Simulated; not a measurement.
# Relaxation around a Li vacancy in LiMgVO₄

A Li vacancy in LiMgVO₄, a crystal with space group Cmcm: neutral, in a supercell of 55 atoms whose total spin moment was set to 1 μB. The atoms were relaxed with PBEsol.

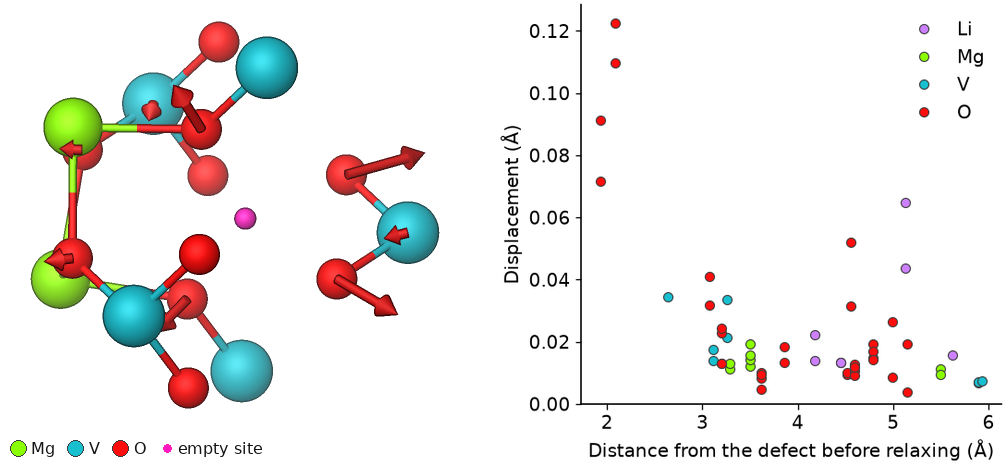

Left: the surroundings of the defect before relaxing, with arrows 12 times as long as the displacements. Right: how far each atom moves.

The nearest neighbours of the empty site are four O. Their distance from it grows from 2.01 to 2.10 Å on average. The largest displacement is 0.12 Å; beyond 4.2 Å, half the shortest distance between a defect and its periodic image, no atom moves by more than 0.07 Å.

The run (relaxation of atoms, PBEsol, spin-polarised, Li7Mg8V8O32, 55 atoms, k-mesh 1×1×1, cutoff 420 eV) took 3.1 min on 4 threads of Arm Neoverse V1, shared host.
